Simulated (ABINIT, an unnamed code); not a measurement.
# CsI (Pm-3m): a worked LO-TO splitting

Wanted: the LO mode of CsI (Pm-3m) from the TO mode and the field response.

Main program and level: ABINIT 10.8.3; DFT LDA, scalar-relativistic, plane waves, PseudoDojo norm-conserving pseudopotentials.

### 1. The relaxed structure

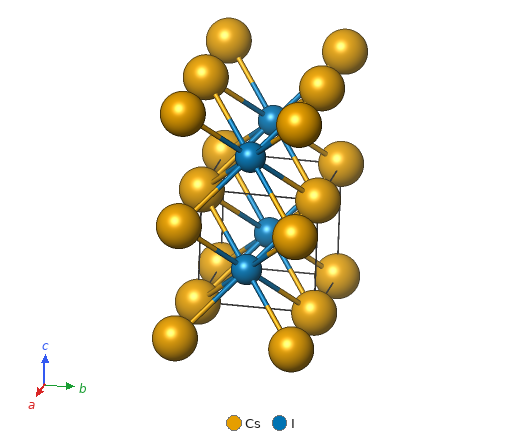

The starting structure, seen slightly off an axis (caesium orange, iodine blue). 2×1×2 cells are drawn. Some periodic images of atoms are drawn too.

As a file:

```xyz
2
Lattice="4.4006 0.0000 0.0000 0.0000 4.4006 0.0000 0.0000 0.0000 4.4006" Properties=species:S:1:pos:R:3 pbc="T T T"
Cs    0.0000    0.0000    0.0000
I     2.2003    2.2003    2.2003
```

This is the cell after its relaxation at this level of theory, not the database cell from which that began.

### 2. What the response run gave

A linear-response run on the relaxed cell, with the response to an electric field; only its zone-centre results are used. Cutoff 31 Ha, k mesh 6×6×6 with shifts.

Numbers of over 12 decimals in the logs are rounded to 6 here.

Output:

```text
[banners, grids, parts of the stress and lines that vanish by symmetry left out]
- input  file    -> dfpt_gamma.abi
- output file    -> dfpt_gamma.abo
- root for input  files -> dfpt_gammai
[...]
DATASET    1 : space group Pm -3 m (#221); Bravais cP (primitive cubic)
[...]
nfft =       91125          nkpt =         108
[...]
DATASET    2 : space group Pm -3 m (#221); Bravais cP (primitive cubic)
[...]
nfft =       91125          nkpt =         108
[...]
DATASET    3 : space group Pm -3 m (#221); Bravais cP (primitive cubic)
[...]
mpw =        4749          nfft =       91125          nkpt =         108
[...]
== DATASET  1 ==================================================================
[...]
cutoff_energies: {ecut:  31.0, pawecutdg:  -1.0, }
[...]
- 53.00000   7.00000  180309                  znucl, zion, pspdat
[...]
Perturbation : derivative vs k along direction   1
[...]
-ETOT  1  -10.573662344067     -1.057E+01 2.096E-02 0.000E+00
 ETOT  2  -10.580445430452     -6.783E-03 3.846E-04 0.000E+00
 ETOT  3  -10.580813493495     -3.681E-04 3.432E-05 0.000E+00
 ETOT  4  -10.580844021045     -3.053E-05 3.660E-06 0.000E+00
 ETOT  5  -10.580846917341     -2.896E-06 3.322E-07 0.000E+00
[...]
At SCF step   20   max residual=  9.99E-21 < tolwfr=  1.00E-20 =>converged.
[...]
Perturbation : derivative vs k along direction   2
[...]
-ETOT  1  -10.573690938363     -1.057E+01 1.570E-02 0.000E+00
[...]
At SCF step   20   max residual=  9.99E-21 < tolwfr=  1.00E-20 =>converged.
[...]
Perturbation : derivative vs k along direction   3
[...]
-ETOT  1  -10.573662342336     -1.057E+01 2.096E-02 0.000E+00
[...]
At SCF step   20   max residual=  9.99E-21 < tolwfr=  1.00E-20 =>converged.
[...]
1        1       1.4349151093   -0.0000000000
     1        2       0.0000000000    0.0000000000
     1        3       0.0000000000    0.0000000000
     2        1       0.0000000000    0.0000000000
     2        2       1.4349151092   -0.0000000000
     2        3       0.0000000000    0.0000000000
     3        1       0.0000000000    0.0000000000
     3        2       0.0000000000    0.0000000000
     3        3       1.4349151092   -0.0000000000
[...]
== DATASET  2 ==================================================================
[...]
cutoff_energies: {ecut:  31.0, pawecutdg:  -1.0, }
[...]
Perturbation : displacement of atom   1   along direction   1
[...]
1    4   1    4         3.7030588504        -0.0000000000
   1    4   2    4        -0.0000000000        -0.0000000000
   1    4   3    4        -0.0000000000        -0.0000000000
   2    4   1    4        -0.0000000000        -0.0000000000
   2    4   2    4         3.7030588504        -0.0000000000
   2    4   3    4        -0.0000000000        -0.0000000000
   3    4   1    4        -0.0000000000        -0.0000000000
   3    4   2    4        -0.0000000000        -0.0000000000
   3    4   3    4         3.7030588504        -0.0000000000
  Effective charges, in cartesian coordinates,
[...]
1    1   1    4         1.3170173069         0.0000000000
   2    1   1    4         0.0000000000         0.0000000000
   3    1   1    4         0.0000000000         0.0000000000
   1    2   1    4        -1.3122854981         0.0000000000
   2    2   1    4         0.0000000000         0.0000000000
[...]
Effective charges, in cartesian coordinates,
[...]
2    4   1    2         0.0000000000         0.0000000000
   3    4   1    2         0.0000000000         0.0000000000
   1    4   2    2         0.0000000000         0.0000000000
   2    4   2    2        -1.3122855638         0.0000000000
   3    4   2    2         0.0000000000         0.0000000000
   1    4   3    2         0.0000000000         0.0000000000
   2    4   3    2         0.0000000000         0.0000000000
   3    4   3    2        -1.3122855638         0.0000000000
  Phonon wavevector (reduced coordinates) :  0.00000  0.00000  0.00000
 Phonon energies in Hartree :
[...]
Phonon frequencies in cm-1    :
- -8.526905E-02 -8.526854E-02 -8.526699E-02  6.842869E+01  6.842869E+01
-  6.842869E+01
  Phonon at Gamma, with non-analyticity in the
[...]
Phonon energies in Hartree :
[...]
Phonon frequencies in cm-1    :
- -8.526905E-02 -8.526854E-02 -1.268435E-02  6.842869E+01  6.842869E+01
-  9.398653E+01
  Phonon at Gamma, with non-analyticity in the
[...]
Phonon energies in Hartree :
[...]
Phonon frequencies in cm-1    :
- -8.526905E-02 -8.526699E-02 -1.269477E-02  6.842869E+01  6.842869E+01
-  9.398653E+01
  Phonon at Gamma, with non-analyticity in the
[...]
Phonon energies in Hartree :
[...]
Phonon frequencies in cm-1    :
- -8.526854E-02 -8.526699E-02 -1.269821E-02  6.842869E+01  6.842869E+01
-  9.398653E+01
[...]
== DATASET  3 ==================================================================
[...]
cutoff_energies: {ecut:  31.0, pawecutdg:  -1.0, }
[...]
1          1       -0.000000000       -0.000000000       -0.000000000
[...]
1          2       -0.000000000       -0.000000000       -0.000000000
[...]
1          3       -0.000000000       -0.000000000       -0.000000000
[...]
2          1       -0.000000000       -0.000000000       -0.000000000
[...]
2          2       -0.000000000       -0.000000000       -0.000000000
[...]
2          3       -0.000000000       -0.000000000       -0.000000000
[...]
strten2     0.0000000000E+00  0.0000000000E+00  0.0000000000E+00
           strten3     0.0000000000E+00  0.0000000000E+00  0.0000000000E+00
================================================================================
```

| quantity | value |
| --- | --- |
| cell volume Ω (Å³) | 85.218 |
| mass of Cs (u) | 132.905 |
| mass of I (u) | 126.904 |
| Born charge of Cs, raw (e) | 1.317 |
| Born charge of I, raw (e) | -1.312 |
| ε∞ | 3.703 |
| ω(TO) after the sum rule (cm⁻¹) | 68.4 |

### 3. The calculation

The charges must sum to zero over the cell; taking off their mean, 0.002 e, leaves Z* = 1.315 e on Cs. In the polar mode Cs moves against I, so the reduced mass is μ = 132.91 × 126.90 / 259.81 = 64.918 u.

A longitudinal wave builds up a field that adds to the restoring force: ω(LO)² = ω(TO)² + 4π Z*² / (μ Ω ε∞), in Hartree atomic units. With μ = 118338 electron masses and Ω = 575.08 bohr³ the second term is 8.6181e-08 Ha², or 4151 cm⁻² (1 Ha = 219474.6 cm⁻¹).

So ω(LO) = √(4683 + 4151) = 94.0 cm⁻¹, and by the Lyddane-Sachs-Teller relation ε₀ = ε∞ (ω(LO)/ω(TO))² = 6.99.

### 4. Check against the program

The analysis program adds the same non-analytic term to the full matrix.

Output:

```text
[banners, grids, parts of the stress and lines that vanish by symmetry left out]
-outvars_anaddb: echo values of input variables ----------------------

 Flags :
[...]
Dielectric Tensor and Effective Charges
[...]
Effective charge tensors after
[...]
1          1       -0.000000000       -0.000000000       -0.000000000
[...]
1          2       -0.000000000       -0.000000000       -0.000000000
[...]
1          3       -0.000000000       -0.000000000       -0.000000000
[...]
2          1       -0.000000000       -0.000000000       -0.000000000
[...]
2          2       -0.000000000       -0.000000000       -0.000000000
[...]
2          3       -0.000000000       -0.000000000       -0.000000000
[...]
Phonon wavevector (reduced coordinates) :  0.00000  0.00000  0.00000
 Phonon energies in Hartree :
[...]
Phonon energies in meV     :
-  0.000000E+00  0.000000E+00  0.000000E+00  8.484083E+00  8.484083E+00
-  8.484083E+00
 Phonon frequencies in cm-1    :
-  0.000000E+00  0.000000E+00  0.000000E+00  6.842875E+01  6.842875E+01
-  6.842875E+01
 Phonon frequencies in Thz     :
-  0.000000E+00  0.000000E+00  0.000000E+00  2.051442E+00  2.051442E+00
-  2.051442E+00
 Phonon energies in Kelvin  :
-  0.000000E+00  0.000000E+00  0.000000E+00  9.845370E+01  9.845370E+01
-  9.845370E+01
[...]
-  1  0.00000000E+00  0.00000000E+00 -1.45308947E-03
-     0.00000000E+00  0.00000000E+00  0.00000000E+00
-  2  0.00000000E+00  0.00000000E+00 -1.45308773E-03
-     0.00000000E+00  0.00000000E+00  0.00000000E+00
[...]
-  1  0.00000000E+00 -1.45308947E-03  0.00000000E+00
-     0.00000000E+00  0.00000000E+00  0.00000000E+00
-  2  0.00000000E+00 -1.45308773E-03  0.00000000E+00
-     0.00000000E+00  0.00000000E+00  0.00000000E+00
[...]
-  1  1.45308947E-03  0.00000000E+00  0.00000000E+00
-     0.00000000E+00  0.00000000E+00  0.00000000E+00
-  2  1.45308773E-03  0.00000000E+00  0.00000000E+00
-     0.00000000E+00  0.00000000E+00  0.00000000E+00
[...]
-  1  0.00000000E+00  0.00000000E+00  1.41990384E-03
-     0.00000000E+00  0.00000000E+00  0.00000000E+00
-  2  0.00000000E+00  0.00000000E+00 -1.48704892E-03
-     0.00000000E+00  0.00000000E+00  0.00000000E+00
[...]
-  1  0.00000000E+00  1.41990384E-03  0.00000000E+00
-     0.00000000E+00  0.00000000E+00  0.00000000E+00
-  2  0.00000000E+00 -1.48704892E-03  0.00000000E+00
-     0.00000000E+00  0.00000000E+00  0.00000000E+00
[...]
-  1  1.41990384E-03  0.00000000E+00  0.00000000E+00
-     0.00000000E+00  0.00000000E+00  0.00000000E+00
-  2 -1.48704892E-03  0.00000000E+00  0.00000000E+00
[...]
-  1.165307E+01
 Phonon frequencies in cm-1    :
-  0.000000E+00  0.000000E+00  0.000000E+00  6.842875E+01  6.842875E+01
-  9.398837E+01
 Phonon frequencies in Thz     :
-  0.000000E+00  0.000000E+00  0.000000E+00  2.051442E+00  2.051442E+00
-  2.817700E+00
 Phonon energies in Kelvin  :
-  0.000000E+00  0.000000E+00  0.000000E+00  9.845370E+01  9.845370E+01
-  1.352283E+02
[...]
-  1  0.00000000E+00  0.00000000E+00 -1.45308947E-03
[...]
-  2  0.00000000E+00  0.00000000E+00 -1.45308773E-03
[...]
Phonon at Gamma, with non-analyticity in the
[...]
Phonon energies in Hartree :
[...]
Phonon energies in meV     :
-  0.000000E+00  0.000000E+00  0.000000E+00  8.484083E+00  8.484083E+00
-  1.165307E+01
 Phonon frequencies in cm-1    :
-  0.000000E+00  0.000000E+00  0.000000E+00  6.842875E+01  6.842875E+01
-  9.398837E+01
 Phonon frequencies in Thz     :
-  0.000000E+00  0.000000E+00  0.000000E+00  2.051442E+00  2.051442E+00
-  2.817700E+00
 Phonon energies in Kelvin  :
-  0.000000E+00  0.000000E+00  0.000000E+00  9.845370E+01  9.845370E+01
-  1.352283E+02
[...]
Phonon at Gamma, with non-analyticity in the
[...]
Phonon energies in Hartree :
[...]
Phonon energies in meV     :
-  0.000000E+00  0.000000E+00  0.000000E+00  8.484083E+00  8.484083E+00
-  1.165307E+01
 Phonon frequencies in cm-1    :
-  0.000000E+00  0.000000E+00  0.000000E+00  6.842875E+01  6.842875E+01
-  9.398837E+01
 Phonon frequencies in Thz     :
-  0.000000E+00  0.000000E+00  0.000000E+00  2.051442E+00  2.051442E+00
-  2.817700E+00
 Phonon energies in Kelvin  :
-  0.000000E+00  0.000000E+00  0.000000E+00  9.845370E+01  9.845370E+01
-  1.352283E+02
[...]
-  1  1.43572758E-06 -1.45308229E-03 -4.29070650E-06
[...]
-  2  1.43545391E-06 -1.45308083E-03 -4.29097333E-06
[...]
-  1  1.45308823E-03  1.43229179E-06  1.07541721E-06
[...]
-  2  1.45308677E-03  1.43256197E-06  1.07568781E-06
[...]
-  1  1.45380371E-04  9.23408137E-04 -1.06878851E-03
[...]
-  2 -1.52255187E-04 -9.67074697E-04  1.11932988E-03
[...]
-  1  1.15019527E-03 -7.01000729E-04 -4.49194540E-04
[...]
-  2 -1.20458625E-03  7.34149983E-04  4.70436264E-04
[...]
-         0.000000000       0.000000000       0.000000000
-         0.000000000       0.000000000       0.000000000
[...]
-         0.000000000       0.000000000       0.000000000
-         0.000000000       0.000000000       0.000000000
-         0.000000000       0.000000000       0.000000000
[...]
-         0.000000000       0.000000000       0.000000000
-         0.000000000       0.000000000       0.000000000
-         0.000000000       0.000000000       0.000000000
[...]
Direction                     Dielectric constant
[...]
0.00000   0.00000   1.00000      6.98604997
   1.00000   1.00000   1.00000      6.98604997
-
```

| quantity | by hand | program |
| --- | --- | --- |
| ω(LO) (cm⁻¹) | 94.0 | 94.0 |
| ε₀ | 6.99 | 6.99 |

### 5. Results

```
TO mode                    : 68.43 cm⁻¹
LO mode                    : 93.99 cm⁻¹
static dielectric constant : 6.986
```

In words: The LO mode of CsI (Pm-3m) lies at 94 cm⁻¹, 26 cm⁻¹ above the TO mode; the formula meets the program within 0.1 cm⁻¹, as it must for a cubic crystal with one polar mode. ω(LO)² − ω(TO)² goes with Z*²/ε∞: an error of 5 % in ε∞ would move the LO mode by 1.1 cm⁻¹, and semilocal functionals tend to overestimate ε∞. These are harmonic values at zero temperature, at the volume of this functional, for the structure held cubic; stability elsewhere in the zone is no part of this calculation.

Measured cost of this study's runs, whether or not they are used above (ABINIT, LDA, CsI, 2 atoms, k-mesh 6×6×6, cutoff 31 Ha), on shared hosts:

| run | hardware | wall time |
| --- | --- | --- |
| single point | 4 MPI ranks of Intel Xeon at 2.70GHz | 11 s |
| zone-centre linear response | 4 MPI ranks of Intel Xeon at 2.70GHz | 8.1 min |
| zone-centre analysis | 1 thread of Intel Xeon at 2.70GHz | 1.2 s |

Each time is that of one step. Some steps read the files of earlier runs, which need not all be listed here.

[Host names and launcher messages were left out of these logs when they were recorded.]

[Logs are printed without paths, hosts, clocks, repeated set-up lines and the standing remarks that a program may print on its own settings, such as how far it seeks lower states.]

[Hosts, paths, dates, database ids (printed as entryN), source tags and the programs' standing remarks are cut or masked in the printed files.]
